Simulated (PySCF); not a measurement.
Excited-state calculation, with input and output: GeS

The run: excited-state calculation of GeS (germanium sulfide (GeS)). Method and program: TDA (CAM-B3LYP)/def2-TZVP, RKS (PySCF 2.14.0).

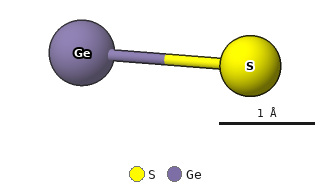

*The structure (ball-and-stick view, seen at a tilt). Sticks mark near contacts.*

Input (job.py):
```python
# germanium sulfide (GeS)
from pyscf import gto, dft, tdscf

mol = gto.Mole()
mol.atom = '''
S      0.000000     0.000000     0.000000
Ge     0.000000     0.000000     3.802291
'''
mol.unit = 'bohr'
mol.basis = 'def2-tzvp'
mol.max_memory = 1860
mol.spin = 0
mol.verbose = 4
mol.build()

mf = dft.RKS(mol, xc='cam-b3lyp')
mf.conv_tol = 1e-10
mf.grids.level = 8
mf.kernel()
if not mf.converged:
    mf = mf.newton().run(mf.mo_coeff, mf.mo_occ)

etot = mf.e_tot
print('Final energy', etot)

td = tdscf.TDA(mf)
td.nstates = 3
td.kernel()
td.analyze()
roots = td.e * 27.211386
osc = td.oscillator_strength()
print('state   eV      nm      f')
for i, (w, f) in enumerate(zip(roots, osc), 1):
    print('%3d %9.4f %8.1f %9.5f' % (i, w, 1239.842 / w, f))
```

Launched with:
```bash
OMP_NUM_THREADS=1 python job.py
```

Output:
```
PySCF version 2.14.0

[INPUT] num. atoms = 2
[INPUT] num. electrons = 48
[INPUT] charge = 0
[INPUT] spin (= nelec alpha-beta = 2S) = 0
[INPUT] symmetry False subgroup None
[INPUT] Mole.unit = bohr
[INPUT] Symbol           X                Y                Z      unit          X                Y                Z       unit  Magmom
[INPUT]  1 S      0.000000000000   0.000000000000   0.000000000000 AA    0.000000000000   0.000000000000   0.000000000000 Bohr   0.0
[INPUT]  2 Ge     0.000000000000   0.000000000000   2.012085746486 AA    0.000000000000   0.000000000000   3.802291000000 Bohr   0.0

nuclear repulsion = 134.655658917216
number of shells = 29
number of NR pGTOs = 163
number of NR cGTOs = 85
basis = def2-tzvp
ecp = {}

******** <class 'pyscf.dft.rks.RKS'> ********
method = RKS
initial guess = minao
damping factor = 0
level_shift factor = 0
DIIS = <class 'pyscf.scf.diis.CDIIS'>
diis_start_cycle = 1
diis_space = 8
diis_damp = 0
SCF conv_tol = 1e-10
SCF conv_tol_grad = None
SCF max_cycles = 50
direct_scf = True
direct_scf_tol = 1e-13
XC library pyscf.dft.libxc version 7.0.0
    S. Lehtola, C. Steigemann, M. J.T. Oliveira, and M. A.L. Marques.,  SoftwareX 7, 1–5 (2018)
XC functionals = cam-b3lyp
    T. Yanai, D. P. Tew, and N. C. Handy.,  Chem. Phys. Lett. 393, 51 (2004)
radial grids:
    Treutler-Ahlrichs [JCP 102, 346 (1995); DOI:10.1063/1.469408] (M4) radial grids

becke partition: Becke, JCP 88, 2547 (1988); DOI:10.1063/1.454033
pruning grids: <function nwchem_prune>
grids dens level: 8
symmetrized grids: False
atomic radii adjust function: <function treutler_atomic_radii_adjust>
small_rho_cutoff = 0
Set gradient conv threshold to 1e-05
Initial guess from minao.
tot grids = 190048
init E= -2474.75927074873
  HOMO = -0.285814171251474  LUMO = -0.0776177091880569  gap/eV = 5.66531
cycle= 1 E= -2475.25870767898  delta_E= -0.499  |g|= 0.773  |ddm|= 1.51
  HOMO = -0.277274023304658  LUMO = -0.0697379754510613  gap/eV = 5.64734
cycle= 2 E= -2474.9698741825  delta_E= 0.289  |g|= 1.33  |ddm|= 1.48
  HOMO = -0.335560607395322  LUMO = -0.0505877927564835  gap/eV = 7.75451
cycle= 3 E= -2475.36212713732  delta_E= -0.392  |g|= 0.138  |ddm|= 1.05
  HOMO = -0.326946951443821  LUMO = -0.0500383628210783  gap/eV = 7.53507
cycle= 4 E= -2475.36655244553  delta_E= -0.00443  |g|= 0.0465  |ddm|= 0.157
  HOMO = -0.335464567856688  LUMO = -0.0486820158063602  gap/eV = 7.80375
cycle= 5 E= -2475.36716124056  delta_E= -0.000609  |g|= 0.00354  |ddm|= 0.043
  HOMO = -0.335782641486182  LUMO = -0.0481306481482724  gap/eV = 7.82741
cycle= 6 E= -2475.36716538052  delta_E= -4.14e-06  |g|= 0.000943  |ddm|= 0.00555
  HOMO = -0.335555453188098  LUMO = -0.0480315276157738  gap/eV = 7.82392
cycle= 7 E= -2475.36716571241  delta_E= -3.32e-07  |g|= 0.000369  |ddm|= 0.00227
  HOMO = -0.335576051158767  LUMO = -0.0480910258012987  gap/eV = 7.82287
cycle= 8 E= -2475.36716575693  delta_E= -4.45e-08  |g|= 5.95e-05  |ddm|= 0.000521
  HOMO = -0.335568948370603  LUMO = -0.0480922582866687  gap/eV = 7.82264
cycle= 9 E= -2475.36716575911  delta_E= -2.18e-09  |g|= 3.03e-05  |ddm|= 0.000199
  HOMO = -0.335565638828758  LUMO = -0.048093129013212  gap/eV = 7.82253
cycle= 10 E= -2475.36716575956  delta_E= -4.49e-10  |g|= 3.13e-06  |ddm|= 7.49e-05
  HOMO = -0.335565852888113  LUMO = -0.0480932819256221  gap/eV = 7.82253
cycle= 11 E= -2475.36716575956  delta_E= -7.73e-12  |g|= 3.26e-07  |ddm|= 7.77e-06
  HOMO = -0.335565901407879  LUMO = -0.0480932610762972  gap/eV = 7.82253
```

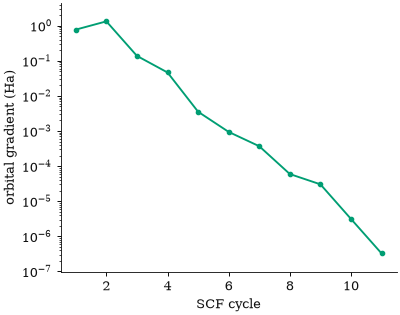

*Convergence of the self-consistent field: orbital gradient against the SCF cycle.*

The residual falls almost steadily, with no more than small rises.

```
Extra cycle  E= -2475.36716575957  delta_E= -3.18e-12  |g|= 3.62e-07  |ddm|= 8.68e-07
converged SCF energy = -2475.36716575957
Final energy -2475.3671657595664

******** <class 'pyscf.tdscf.rks.TDA'> for <class 'pyscf.dft.rks.RKS'> ********
nstates = 3 singlet
deg_eia_thresh = 1.000e-03
wfnsym = None
conv_tol = 1e-05
eigh lindep = 1e-12
eigh level_shift = 0
eigh max_cycle = 100

Excitation energies (eV)
[3.77935139 4.05454243 4.05454258]

** Singlet excitation energies and oscillator strengths **
      23 -> 25       -0.49283
      24 -> 26        0.49283
      23 -> 25       -0.24540
      23 -> 26        0.43436
      24 -> 25       -0.43436
      24 -> 26       -0.24540
      23 -> 25       -0.43436
      23 -> 26       -0.24540
      24 -> 25        0.24540
      24 -> 26       -0.43436

** Transition electric dipole moments (AU) **
state          X           Y           Z        Dip. S.      Osc.
  1         0.0000     -0.0000     -0.0000      0.0000      0.0000
  2        -0.0000     -0.0000     -0.0000      0.0000      0.0000
  3        -0.0000     -0.0000      0.0000      0.0000      0.0000

** Transition velocity dipole moments (imaginary part, AU) **
state          X           Y           Z        Dip. S.      Osc.
  1         0.0000     -0.0000     -0.0000      0.0000      0.0000
  2        -0.0000      0.0000     -0.0000      0.0000      0.0000
  3        -0.0000     -0.0000      0.0000      0.0000      0.0000

** Transition magnetic dipole moments (imaginary part, AU) **
state          X           Y           Z
  1        -0.0000     -0.0000      0.0000
  2        -0.0000     -0.0000     -0.0000
  3         0.0000      0.0000     -0.0000
state   eV      nm      f
  1    3.7794    328.1   0.00000
  2    4.0545    305.8   0.00000
  3    4.0545    305.8   0.00000
```

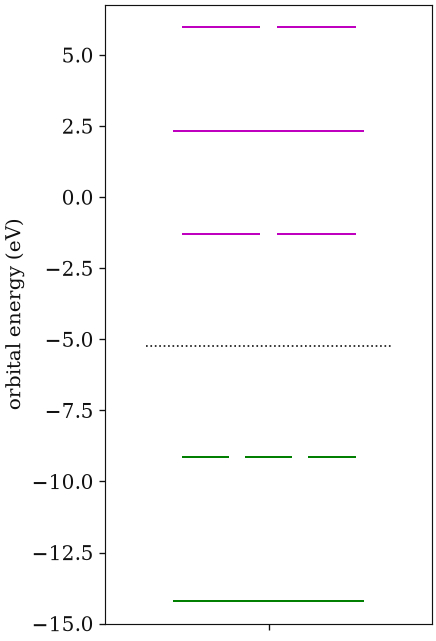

*Orbital energies near the frontier; the dotted line parts filled from empty levels, and levels within 0.02 eV of each other stand side by side.*

Highest filled −9.13 eV, lowest empty −1.31 eV, 7.82 eV apart.

Summary:

| quantity | value |
| --- | --- |
| outcome | converged |
| total energy | −2475.367166 hartree |
| basis functions | 85 |
| HOMO | −9.13 eV |
| LUMO | −1.31 eV |
| dipole moment | 2.35 D |
| lowest excitation | 3.78 eV |
| hardware | 1 thread of Arm Neoverse V1, 24 GiB of memory available, shared host |
| wall time | 78 s |
| peak memory | 0.6 GiB |
